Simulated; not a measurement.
**Run report: Li₂MnO₂, geometry relaxation (part 1 of 2)**

- system: Li₂MnO₂ (5 atoms in the cell)
- method: DFT r2SCAN+U, scalar-relativistic, plane waves, PAW, Ueff = 3.9 eV on Mn d, spin-polarised

The structure derives from an entry of the Crystallography Open Database. Figures and captions count atoms from 1; the log counts them from 0 in places.

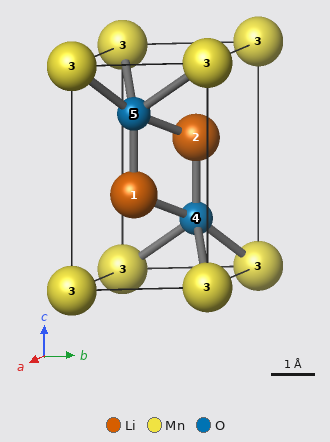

**Figure 1.** The starting structure (ball-and-stick view of the cell of the calculation, seen slightly off an axis; atoms are numbered from 1 in the order of the input). An atom can appear more than once, as a periodic image. Near neighbours in the periodic cell (some may lie outside the picture): Li has 4 O at 1.91 to 1.99 Å; Mn has 6 O at 2.27 Å; O has 4 Li at 1.91 to 1.99 Å and 3 Mn at 2.27 Å.

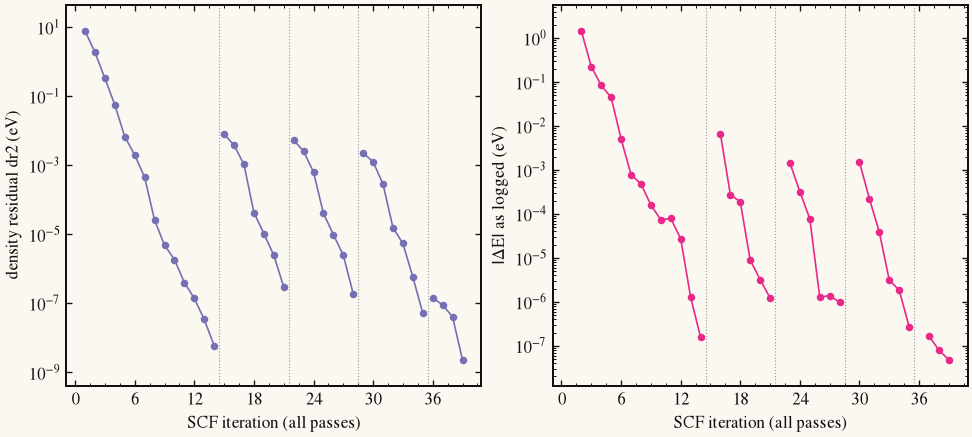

**Figure 2.** Convergence of the self-consistent field: density residual dr2 and size of the energy change against the SCF iteration. The dotted lines part the SCF passes of the relaxation: geometry steps, rejected trials and re-solves on a re-selected basis. The 5 passes take 4 to 14 iterations each, 39 in all.

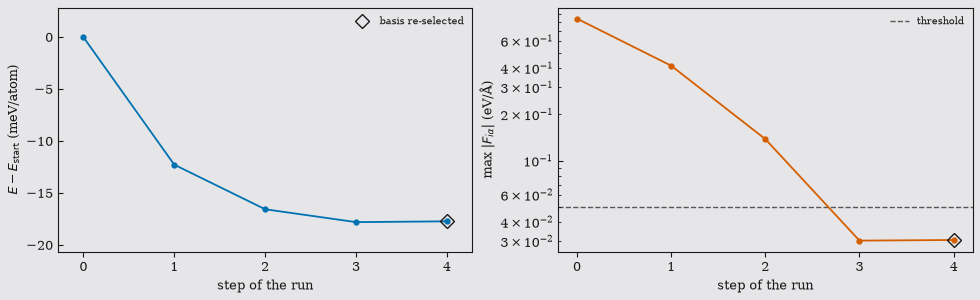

**Figure 3.** Progress of the relaxation, step by step (the first geometry is step 0 here and step 1 in the log).

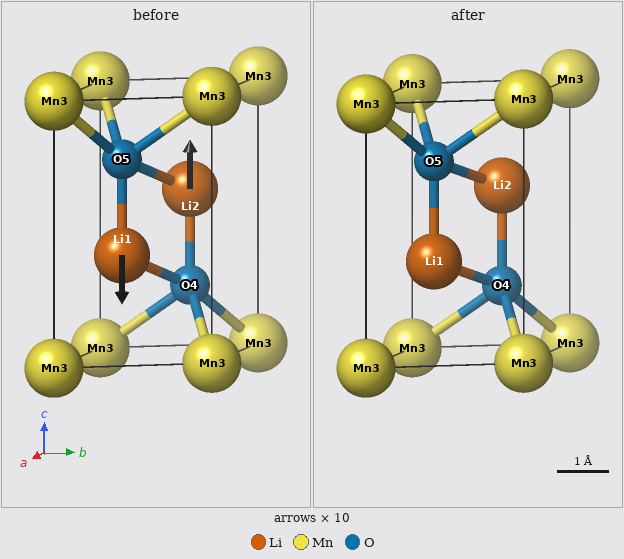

**Figure 4.** Before (left) and after (right) the relaxation, at one scale (ball-and-stick view of the cell of the calculation, seen slightly off an axis). The black arrows give the displacements (without the part carried along by the change of the cell), magnified 10 times. The largest moves relative to the cell, 0.098 Å, are those of Li1 and Li2. By element the largest moves are Li 0.098 Å, O 0.001 Å. Mn stays in place. The drawn cell changes as follows: a = b 3.195 → 3.191 Å (−0.1 %), c 5.303 → 5.248 Å (−1.0 %); the volume changes by −1.3 %. Distances before and after: Li1–O5 1.909 → 1.986 Å, Li1–O4 1.992 → 1.952 Å, Mn3–O4 2.269 → 2.259 Å. Among the angles that change: O4–Li1–O4 106.6° → 109.6°, O4–Li1–O5 112.2° → 109.3°. The space group stays P-3m1 (No. 164). The energy falls by 17.8 meV per atom in 3 geometry steps. The largest force component goes from 0.84 to 0.031 eV/Å. Pressure: −1.37 GPa at the start and 0.22 GPa at the end. A last SCF at the same geometry on a re-selected plane-wave basis shifts the energy by +0.1 meV per atom. (Atoms are counted from 1 in the order of the input.)

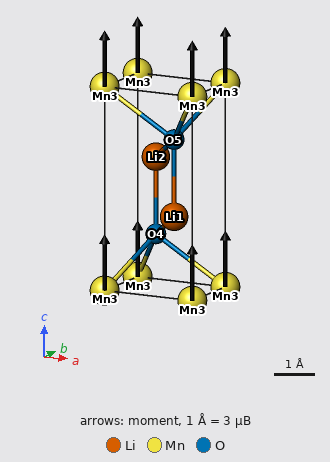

**Figure 5.** Magnetic moments of the sites as black arrows (ball-and-stick view of the cell of the calculation, seen slightly off an axis; atoms are numbered from 1 in the order of the input); small moments hardly show. The run is collinear, so the axis drawn is arbitrary. Site moments: Mn3 (4.35 μB); O4, O5 (0.08 μB). They are counted near the atoms and needn't add up to the moment of the cell.

These pictures come from the run below.

**The input**
```yaml
crystal:
  lattice:
    - [3.1949994955, 0.0, 0.0]
    - [-1.5974997478, 2.7669507282, 0.0]
    - [0.0, 0.0, 5.303]
  atoms:
    - { symbol: Li, position: [0.6666666667, 0.3333333333, 0.391] }
    - { symbol: Li, position: [0.3333333333, 0.6666666667, 0.609] }
    - { symbol: Mn, position: [0.0, 0.0, 0.0], spin: 4.8 }
    - { symbol: O, position: [0.3333333333, 0.6666666667, 0.249] }
    - { symbol: O, position: [0.6666666667, 0.3333333333, 0.751] }
basis:
  ecutwfc: 500
kpoints:
  mp_grid: { grid: [6, 6, 4] }
hamiltonian:
  xc: r2scan
  hubbard: { sites: [{ species: Mn, l: d, u_eff: 3.9 }] }
scf:
  occupations: { method: gaussian, width: 0.1 }
output:
  forces: true
  stress: true
  eigenvalues: true
  populations: true
magnetization:
  spin_polarized: true
relax:
  adjacent_minimum: "off"
  f_tol: 0.05
  max_steps: 80
  cell: { stress_tol: 0.5 }
```

Command:
```bash
dft run input.yaml --threads 1 --pin off --max-ram 2560MiB --backend cpu --events-out ev --progress --plain --runs-dir out
```

**The program's output**
```
Li: projections on atomic orbitals take those of the free atom 1s2 2s1, of charge +0.00 (hamiltonian.pseudopotentials.projection_atoms); the dataset's partial waves leave at most 8.9e-11 of an orbital's norm unspanned inside its sphere
Mn: projections on atomic orbitals take those of the free atom [Ne] 3s2 3p6 3d5 4s2, of charge +0.00 (hamiltonian.pseudopotentials.projection_atoms); the dataset's partial waves leave at most 9.0e-7 of an orbital's norm unspanned inside its sphere
O: projections on atomic orbitals take those of the free atom [He] 2s2 2p4, of charge +0.00 (hamiltonian.pseudopotentials.projection_atoms); the dataset's partial waves leave at most 1.9e-8 of an orbital's norm unspanned inside its sphere
Engine: dft, aarch64-unknown-linux-gnu
Pseudopotentials: kind: paw
Pseudopotential: Li, paw, valence charge 3, recommended cutoff 500 eV (meta_gga), Li.paw
Pseudopotential: Mn, paw, valence charge 15, recommended cutoff 500 eV (meta_gga), Mn.paw
Pseudopotential: O, paw, valence charge 6, recommended cutoff 500 eV (meta_gga), O.paw
Functional definition: r2SCAN
  parameter k0 = 0.174
  parameter k1 = 0.065
  parameter a1 = 4.9479
  exchange = r2scan_x(k0 = k0, k1 = k1, a1 = a1)
  correlation = r2scan_c
Crystal: 5 atoms, lattice volume = 46.881 Å³
Basis set: ecut = 500 eV, 1189 PW (Γ), exchange–correlation on 96×96×160 points (64 copies of the dense FFT grid, shifted against one another)
Bands: 24, of which v1, the nominal top of the filled ones, is band 17 counted from 1 (16 counted from 0)
Symmetry: 12 space group operations
Space group: P-3m1 (ITA 164), of the structure as read, at distance tolerance 3.6e-5 Å
Magnetic group: BNS 164.85 (UNI 1315), of the structure as read, at distance tolerance 3.6e-5 Å
k-points: 24 of 144
Non-local potential: Li, projectors of the file, l = 0: 3, l = 1: 2, l = 2: 1
Non-local potential: Mn, projectors of the file, l = 0: 3, l = 1: 2, l = 2: 3, l = 3: 1
Non-local potential: O, projectors of the file, l = 0: 2, l = 1: 2, l = 2: 1
PAW form: soft (Blöchl's): semilocal exchange-correlation on the pseudo side does not see the compensation charge
PAW frozen core: Mn, regenerated for the run's functional (the file was generated under x = pbe(κ = 0.804, μ = 0.2195149727645171), c = pbe(β = 0.06672455060314922))
PAW frozen core: O, regenerated for the run's functional (the file was generated under x = pbe(κ = 0.804, μ = 0.2195149727645171), c = pbe(β = 0.06672455060314922))
PAW one-centre angular grid: Li, 302 points (default); XC on 327 of its mesh's 2665 points in the sphere
PAW one-centre angular grid: Mn, 590 points (default); XC on 160 Gauss nodes
PAW one-centre angular grid: O, 302 points (default); XC on 160 Gauss nodes
Initial density: superposition of atomic densities (chi_scale 0.1, normalization cell, long waves kept (reshape's long-wave potential 0.19 eV rms))
Starting moments: Σ|m| = 4.8 μB on 1 of 5 sites
Initial wavefunctions: pseudopotential atomic-orbital guess
Functional: x = r2scan, c = r2scan; τ floored in thin density (d = 2e-4 eV/Å³)
SCF iter   1: F=—  HF=-5456.774792 eV  |F-HF|=—  |Δ(HF+E_count)|=         —  Δρ=1.01e-1 (↑1.01e-1 ↓5.60e-2)  dr2=7.74e0  dr2_τ=1.83e-2  dr2_m=3.96e-1  M=5.000 μB ∫|m|=5.000 μB  β_m=1.00  ethr=3.10e-3  ⟨swp⟩=4.5  Hψ=4326  notcnv=0
preconditioner: auto → Resta (q_TF=auto, 2.573 Å⁻¹)  ε∞=4.3  [insulator: Δε(μ)=1.880 eV  Ē_g=13.761 eV  σ=0.100 eV  W_gap=1.00  n_scr=22 (ndim 8)  ℏωp=24.9 eV  f_vac=0.000  D(μ)=0.00/eV (n_scr^D=0)  ε∞_Penn≈4.3]
spin=Collinear: Resta preconditioning applied to the charge; magnetization (m = ρ↑ − ρ↓) channel mixes plain (no charge-response kernel on spin).
SCF iter   2: F=—  HF=-5455.315193 eV  |F-HF|=—  |Δ(HF+E_count)|=    1.46e0  Δρ=4.97e-2 (↑4.97e-2 ↓2.38e-2)  dr2=1.85e0  dr2_τ=3.50e-2  dr2_m=1.11e-1  M=5.000 μB ∫|m|=5.001 μB  β_m=1.00  ethr=3.10e-3  ⟨swp⟩=2.9  Hψ=2717  notcnv=0  defer=94  κ⁻¹=1.0e0(r=1)
SCF iter   3: F=—  HF=-5455.091419 eV  |F-HF|=—  |Δ(HF+E_count)|=   2.24e-1  Δρ=1.38e-2 (↑1.38e-2 ↓1.31e-2)  dr2=3.29e-1  dr2_τ=7.24e-3  dr2_m=4.89e-3  M=5.000 μB ∫|m|=5.002 μB  β_m=1.00  ethr=3.10e-3  ⟨swp⟩=2.5  Hψ=2271  notcnv=0  defer=94  κ⁻¹=3.0e-2(r=2)
SCF iter   4: F=—  HF=-5455.175516 eV  |F-HF|=—  |Δ(HF+E_count)|=   8.41e-2  Δρ=8.15e-3 (↑8.15e-3 ↓5.70e-3)  dr2=5.56e-2  dr2_τ=1.03e-3  dr2_m=2.65e-3  M=5.000 μB ∫|m|=5.003 μB  β_m=1.00  ethr=9.97e-4  ⟨swp⟩=2.5  Hψ=2239  notcnv=0  defer=94  κ⁻¹=9.6e-4(r=3)
SCF iter   5: F=—  HF=-5455.220380 eV  |F-HF|=—  |Δ(HF+E_count)|=   4.49e-2  Δρ=3.36e-3 (↑3.36e-3 ↓2.01e-3)  dr2=6.69e-3  dr2_τ=3.00e-4  dr2_m=5.80e-4  M=5.000 μB ∫|m|=5.004 μB  β_m=1.00  ethr=1.69e-4  ⟨swp⟩=2.2  Hψ=2103  notcnv=0  defer=94  κ⁻¹=7.9e-5(r=4)
SCF iter   6: F=—  HF=-5455.215293 eV  |F-HF|=—  |Δ(HF+E_count)|=   5.09e-3  Δρ=1.41e-3 (↑1.41e-3 ↓9.92e-4)  dr2=1.98e-3  dr2_τ=7.82e-5  dr2_m=1.05e-4  M=5.000 μB ∫|m|=5.003 μB  β_m=0.30  ethr=2.03e-5  ⟨swp⟩=2.0  Hψ=2192  notcnv=0  defer=93  κ⁻¹=1.0e-5(r=5)
SCF iter   7: F=—  HF=-5455.216079 eV  |F-HF|=—  |Δ(HF+E_count)|=   7.86e-4  Δρ=7.69e-4 (↑7.69e-4 ↓5.58e-4)  dr2=4.47e-4  dr2_τ=1.67e-5  dr2_m=1.62e-5  M=5.000 μB ∫|m|=5.003 μB  β_m=1.00  ethr=6.00e-6  ⟨swp⟩=2.0  Hψ=2060  notcnv=0  defer=93  κ⁻¹=1.5e-6(r=6)
SCF iter   8: F=—  HF=-5455.216560 eV  |F-HF|=—  |Δ(HF+E_count)|=   4.81e-4  Δρ=2.13e-4 (↑2.13e-4 ↓1.59e-4)  dr2=2.57e-5  dr2_τ=1.36e-6  dr2_m=5.55e-6  M=5.000 μB ∫|m|=5.003 μB  β_m=1.00  ethr=1.36e-6  ⟨swp⟩=2.5  Hψ=1885  notcnv=0  defer=93  κ⁻¹=5.5e-7(r=7)
SCF iter   9: F=—  HF=-5455.216720 eV  |F-HF|=—  |Δ(HF+E_count)|=   1.60e-4  Δρ=1.53e-4 (↑1.53e-4 ↓7.60e-5)  dr2=4.86e-6  dr2_τ=4.14e-7  dr2_m=4.87e-6  M=5.000 μB ∫|m|=5.003 μB  β_m=1.00  ethr=7.80e-8  ⟨swp⟩=2.0  Hψ=1916  notcnv=0  defer=93
Mixer restart at iter 9: flushing history
spin-set hold released at iteration 9 (site moments contracting): the magnetisation degrees of freedom join the quasi-Newton model from the next iteration; the mixer history was flushed
SCF iter  10: F=—  HF=-5455.216794 eV  |F-HF|=—  |Δ(HF+E_count)|=   7.34e-5  Δρ=4.73e-5 (↑4.73e-5 ↓3.12e-5)  dr2=1.85e-6  dr2_τ=3.90e-8  dr2_m=9.09e-8  M=5.000 μB ∫|m|=5.003 μB  β_m=1.00  ethr=1.47e-8  ⟨swp⟩=2.0  Hψ=1709  notcnv=0  defer=93  κ⁻¹=1.0e0(r=1)
SCF iter  11: F=—  HF=-5455.216873 eV  |F-HF|=—  |Δ(HF+E_count)|=   7.91e-5  Δρ=2.41e-5 (↑2.41e-5 ↓1.83e-5)  dr2=4.00e-7  dr2_τ=1.52e-8  dr2_m=1.49e-8  M=5.000 μB ∫|m|=5.003 μB  β_m=1.00  ethr=5.60e-9  ⟨swp⟩=2.0  Hψ=1851  notcnv=0  defer=93  κ⁻¹=1.7e-1(r=2)
SCF iter  12: F=—  HF=-5455.216900 eV  |F-HF|=—  |Δ(HF+E_count)|=   2.74e-5  Δρ=1.10e-5 (↑1.10e-5 ↓1.02e-5)  dr2=1.40e-7  dr2_τ=3.63e-9  dr2_m=2.02e-9  M=5.000 μB ∫|m|=5.003 μB  β_m=1.00  ethr=3.03e-10  ⟨swp⟩=9.5  Hψ=5841  notcnv=0  κ⁻¹=9.6e-3(r=3)
SCF iter  13: F=—  HF=-5455.216902 eV  |F-HF|=—  |Δ(HF+E_count)|=   1.28e-6  Δρ=5.48e-6 (↑4.49e-6 ↓5.48e-6)  dr2=3.41e-8  dr2_τ=6.50e-10  dr2_m=6.44e-10  M=5.000 μB ∫|m|=5.003 μB  β_m=1.00  ethr=3.03e-10  ⟨swp⟩=4.6  Hψ=4107  notcnv=0  κ⁻¹=4.4e-4(r=4)
SCF iter  14: F=-5455.216902 eV  HF=-5455.216902 eV  |F-HF|=7.68e-9  |Δ(HF+E_count)|=   1.57e-7  Δρ=1.80e-6 (↑1.80e-6 ↓1.76e-6)  dr2=5.93e-9  dr2_τ=7.36e-11  dr2_m=7.73e-11  M=5.000 μB ∫|m|=5.003 μB  ethr=1.03e-10  ⟨swp⟩=5.0  Hψ=3995  notcnv=0
SCF 1 converged in 14 iterations: F = -5455.216902 eV  dr2 = 5.93e-9
  greatest PAW one-centre occupation: 1.006 electrons in one spin orbital (limit 2), on the Mn atom at site 2 (counted from 0), in its partial waves of l = 1
relax step   1: F+E_penalty+E_count = -5455.21690179 eV  Δ(F+E_penalty+E_count) = +0.000e0 eV  max|allowed force component| = 8.385e-1 eV/Å  Δτ_max = 0.0000 Å  P = -1.373 GPa  Ω = 46.881 Å³  (14 SCF iters, dr2 threshold 1.00e-7 eV, accepted)
Crystal: 5 atoms, lattice volume = 46.419 Å³
Basis set: ecut = 500 eV, 1165 PW (Γ), exchange–correlation on 96×96×160 points (64 copies of the dense FFT grid, shifted against one another)
Initial density: handed on by an earlier stage of this run
Starting moments: Σ|m| = 4.8 μB on 1 of 5 sites; this step starts from the density that it was given
Initial wavefunctions: those handed on with the density
iter 1 solved again at ethr=2.38e-5 eV; its pass at ethr=3.10e-3 eV (dr2=7.87e-3 eV) is discarded
SCF iter   1: F=—  HF=-5455.271162 eV  |F-HF|=—  |Δ(HF+E_count)|=         —  Δρ=2.22e-3 (↑2.17e-3 ↓2.22e-3)  dr2=7.89e-3  dr2_τ=3.75e-3  dr2_m=2.23e-4  M=5.000 μB ∫|m|=5.003 μB  β_m=1.00  ethr=2.38e-5  ⟨swp⟩=2.0  Hψ=5923  notcnv=0
preconditioner: auto → Resta (q_TF=auto, 2.577 Å⁻¹)  ε∞=4.0  [insulator: Δε(μ)=3.199 eV  Ē_g=14.526 eV  σ=0.100 eV  W_gap=1.00  n_scr=22 (ndim 8)  ℏωp=25.0 eV  f_vac=0.016  D(μ)=0.00/eV (n_scr^D=0)  ε∞_Penn≈4.0]
spin=Collinear: Resta preconditioning applied to the charge; magnetization (m = ρ↑ − ρ↓) channel mixes plain (no charge-response kernel on spin).
SCF iter   2: F=—  HF=-5455.277765 eV  |F-HF|=—  |Δ(HF+E_count)|=   6.60e-3  Δρ=1.47e-3 (↑1.47e-3 ↓1.47e-3)  dr2=3.82e-3  dr2_τ=5.72e-5  dr2_m=4.03e-6  M=5.000 μB ∫|m|=5.003 μB  β_m=1.00  ethr=2.38e-5  ⟨swp⟩=2.6  Hψ=2075  notcnv=0  κ⁻¹=1.0e0(r=1)
SCF iter   3: F=—  HF=-5455.278040 eV  |F-HF|=—  |Δ(HF+E_count)|=   2.76e-4  Δρ=7.81e-4 (↑7.81e-4 ↓7.68e-4)  dr2=1.05e-3  dr2_τ=1.22e-5  dr2_m=2.12e-6  M=5.000 μB ∫|m|=5.003 μB  β_m=1.00  ethr=1.16e-5  ⟨swp⟩=1.0  Hψ=1154  notcnv=0  κ⁻¹=1.6e-1(r=2)
SCF iter   4: F=—  HF=-5455.278229 eV  |F-HF|=—  |Δ(HF+E_count)|=   1.88e-4  Δρ=2.12e-4 (↑1.87e-4 ↓2.12e-4)  dr2=4.26e-5  dr2_τ=1.23e-6  dr2_m=1.63e-6  M=5.000 μB ∫|m|=5.003 μB  β_m=1.00  ethr=3.19e-6  ⟨swp⟩=2.0  Hψ=1463  notcnv=0  κ⁻¹=4.2e-3(r=3)
SCF iter   5: F=—  HF=-5455.278238 eV  |F-HF|=—  |Δ(HF+E_count)|=   8.91e-6  Δρ=9.91e-5 (↑8.89e-5 ↓9.91e-5)  dr2=1.05e-5  dr2_τ=2.40e-7  dr2_m=8.97e-8  M=5.000 μB ∫|m|=5.003 μB  β_m=1.00  ethr=1.29e-7  ⟨swp⟩=2.1  Hψ=1736  notcnv=0  κ⁻¹=1.0e-3(r=4)
SCF iter   6: F=—  HF=-5455.278241 eV  |F-HF|=—  |Δ(HF+E_count)|=   3.21e-6  Δρ=4.94e-5 (↑4.65e-5 ↓4.94e-5)  dr2=2.49e-6  dr2_τ=7.28e-8  dr2_m=3.62e-8  M=5.000 μB ∫|m|=5.003 μB  β_m=1.00  ethr=3.19e-8  ⟨swp⟩=2.2  Hψ=1810  notcnv=0  κ⁻¹=1.1e-4(r=5)
SCF iter   7: F=-5455.278242 eV  HF=-5455.278242 eV  |F-HF|=1.23e-7  |Δ(HF+E_count)|=   1.23e-6  Δρ=1.86e-5 (↑1.37e-5 ↓1.86e-5)  dr2=3.00e-7  dr2_τ=8.44e-9  dr2_m=1.19e-8  M=5.000 μB ∫|m|=5.003 μB  ethr=1.52e-9  ⟨swp⟩=3.4  Hψ=4528  notcnv=0
SCF 2 converged in 7 iterations: F = -5455.278242 eV  dr2 = 3.00e-7
relax step   2: F+E_penalty+E_count = -5455.27824217 eV  Δ(F+E_penalty+E_count) = -6.134e-2 eV  max|allowed force component| = 4.148e-1 eV/Å  Δτ_max = 0.0508 Å  P = -0.229 GPa  Ω = 46.419 Å³  energy of the carried Pulay correction = +2.950e-4 eV  (7 SCF iters, dr2 threshold 5.00e-7 eV, accepted)
Crystal: 5 atoms, lattice volume = 46.140 Å³
Basis set: ecut = 500 eV, 1141 PW (Γ), exchange–correlation on 96×96×160 points (64 copies of the dense FFT grid, shifted against one another)
iter 1 solved again at ethr=1.64e-5 eV; its pass at ethr=3.10e-3 eV (dr2=5.42e-3 eV) is discarded
```

The r2SCAN+U cell relaxation behind this (5 atoms in its input) needed 55 s of wall time on one thread of Arm Neoverse V1, with a peak memory of 0.5 GiB. The host was shared, so the time is rough. The program was a development build.
